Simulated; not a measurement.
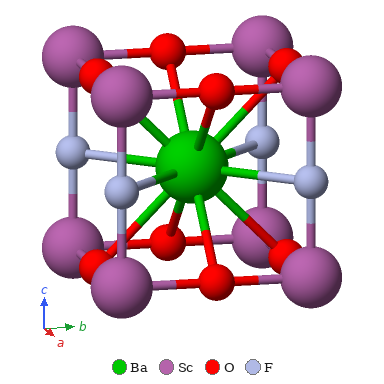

System: BaScO₂F, space group P4/mmm (No. 123). The picture shows the cell.

Structure:
```
CELL_PARAMETERS angstrom
4.16356 0.00000 0.00000
0.00000 4.16356 0.00000
0.00000 0.00000 4.16123
ATOMIC_POSITIONS crystal
Ba 0.50000 0.50000 0.50000
Sc 0.00000 0.00000 0.00000
O 0.50000 0.00000 0.00000
O 0.00000 0.50000 0.00000
F 0.00000 0.00000 0.50000
```

Calculation: Born effective charges by linear response at the zone centre, in units of the proton charge, Cartesian axes of the given cell; DFT, r2SCAN, plane waves, PAW. Level: r2SCAN, no spin polarisation.

periodic directions 3; potentials PAW; wave cutoff 500 eV; k mesh 6×6×6.

Describe the result: the mean Born effective charge of each atom. The cases: Ba; Sc; O 1; O 2; F.

The largest in size is that of Sc, 4.12 e, and the charges add up to 0.00 e. O 1 and O 2 are equally anisotropic; for O 1: its diagonal components run from −3.90 to −1.99 e. The Born charge xx, in e, is 2.503 for Ba, 4.718 for Sc, −3.898 for O 1, −2.131 for O 2 and −1.192 for F. The Born charge zz, in e, is 3.124 for Ba, 2.935 for Sc, −1.986 for O 1, −1.986 for O 2 and −2.087 for F.

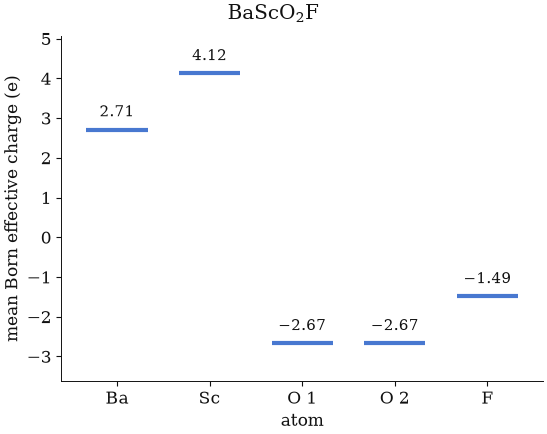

Cost: the run behind this (5 atoms in its input) needed 59 s of wall time on 4 threads of Arm Neoverse V1, with a peak memory of 1.5 GiB. The command was `dft run input.yaml --threads 4 --pin off --max-ram 5529MiB --backend cpu --events-out ev --progress --plain --runs-dir out`. The host was shared, so the time is rough. The program was a development build.
